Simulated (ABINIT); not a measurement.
# TlBr: infrared lines

TlBr (space group Pm3̄m, No. 221); a = 3.839 Å. Zone-centre modes computed with LDA in ABINIT (a plane-wave cutoff of 735 eV and 6 × 6 × 6 k-points), at the computed lattice constants. Each line is drawn with a width of 4 cm⁻¹, chosen for the plot; the lines are those of transverse modes, and the longitudinal ones of polar modes lie higher.

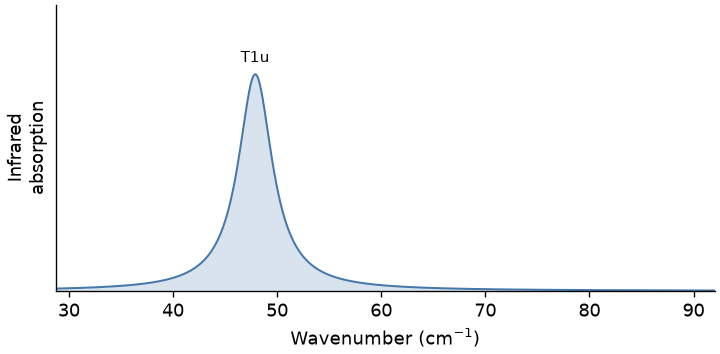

With two atoms in the primitive cell there are 3 optical modes. The two transverse ones lie at 47.9 cm⁻¹; the longitudinal one is lifted by its electric field. So soft a polar mode, at 48 cm⁻¹, depends strongly on volume and functional: the crystal is close to becoming ferroelectric. The vibrations raise the dielectric constant from 7.12 (electrons alone) to 39.9. By the Lyddane–Sachs–Teller relation the longitudinal partner of the single infrared mode then lies at 113 cm⁻¹.

The lowest polar modes of TlBr at the zone centre depend strongly on volume, functional and k-points, so their values here are no measure of the real ones.

Measured cost of this study's runs, whether or not they are used above (ABINIT, LDA, TlBr, 2 atoms, k-mesh 6×6×6, cutoff 27 Ha), on shared hosts:

| run | hardware | wall time |
| --- | --- | --- |
| single point | 2 MPI ranks of Arm Neoverse N1 | 12 s |
| zone-centre linear response | 2 MPI ranks of Arm Neoverse N1 | 5 min |
| zone-centre analysis | 1 thread of Arm Neoverse N1 | 0.59 s |

Each time is that of one step. Some steps read the files of earlier runs, which need not all be listed here.
